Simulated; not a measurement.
Consider LiPd (Pm-3m), space group Pm-3m.

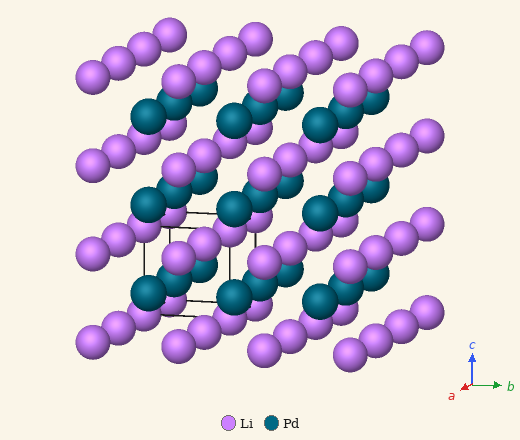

The structure (lithium purple, palladium blue). 3×3×3 cells are drawn. Some periodic images of atoms are drawn too.

The structure is cubic, space group Pm-3m (No. 221). The conventional cell has a = 2.938 Å, b = 2.938 Å, c = 2.938 Å, α = 90.00°, β = 90.00°, γ = 90.00°. Nearest to Li lie 8 Pd at 2.54 Å. Pd has 8 Li at 2.54 Å nearest. Farther neighbours are not listed.

```
Li Pd
1.0
     2.93828    0.00000    0.00000
     0.00000    2.93828    0.00000
     0.00000    0.00000    2.93828
Li Pd
1 1
Direct
  0.00000 0.00000 0.00000
  0.50000 0.50000 0.50000
```

Method: DFT PBEsol, scalar-relativistic, plane waves, PAW; PAW set soft_1. Settings: cutoff 420 eV, 16×16×16 k-mesh, 4×4×4 q-mesh, Methfessel-Paxton occupations, smearing width 0.2 eV, PAW set soft 1. With no gap, or one that is small against the smearing, the frequencies hang on the k mesh and the smearing, most of all near Kohn anomalies. The phonon runs are without spin polarisation, although the cell has an odd electron count. The PAW files were made for PBE and serve the other functionals too. A phonon run warned that its eigensolver left some bands unconverged in a pass.

Interpolated from a 4×4×4 q mesh.

Q: Give the phonon branches at this level of theory.

With 2 atoms in the cell there are 6 branches, three of them acoustic and zero at Γ. The masses differ by a factor of 15.3 (Pd against Li): the 3 top branches, three for each Li, split off, and on this path no mode lies between 141 and 374 cm⁻¹. On this path the spectrum ends at 457 cm⁻¹ (at X). No branch goes imaginary on this path.

The phonon branches at the labelled points (cm⁻¹):

| point | branch 1 | branch 2 | branch 3 | branch 4 | branch 5 | branch 6 |
| --- | --- | --- | --- | --- | --- | --- |
| Γ | 0 | 0 | 0 | 393 | 393 | 393 |
| X | 100 | 100 | 129 | 374 | 374 | 457 |
| M | 85 | 85 | 105 | 374 | 430 | 430 |
| Γ | 0 | 0 | 0 | 393 | 393 | 393 |
| R | 141 | 141 | 141 | 429 | 429 | 429 |
| X | 100 | 100 | 129 | 374 | 374 | 457 |
| jump to R | 141 | 141 | 141 | 429 | 429 | 429 |
| M | 85 | 85 | 105 | 374 | 430 | 430 |

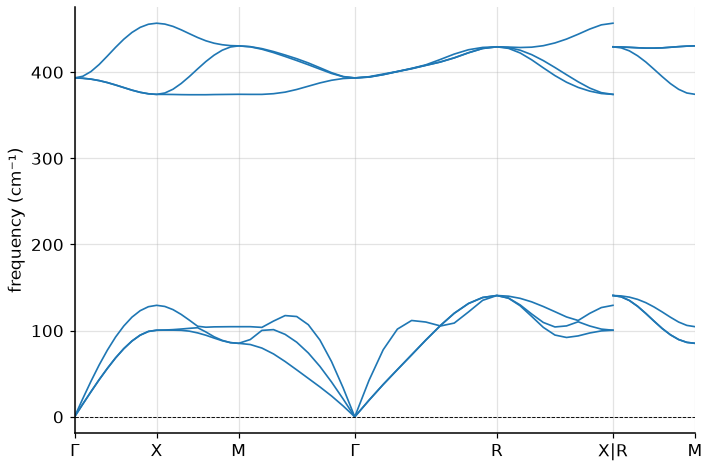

Phonon branches along the path.

The run (DFPT phonons, PBEsol, LiPd, 2 atoms, k-mesh 16×16×16, cutoff 420 eV, q-mesh 4×4×4) took 4 min on 4 threads of Arm Neoverse V2, shared host.

[Logs are printed without paths, hosts, clocks, repeated set-up lines and the standing remarks that a program may print on its own settings, such as how far it seeks lower states.]

[Hosts, paths, dates, database ids (printed as entryN), source tags and the programs' standing remarks are cut or masked in the printed files.]
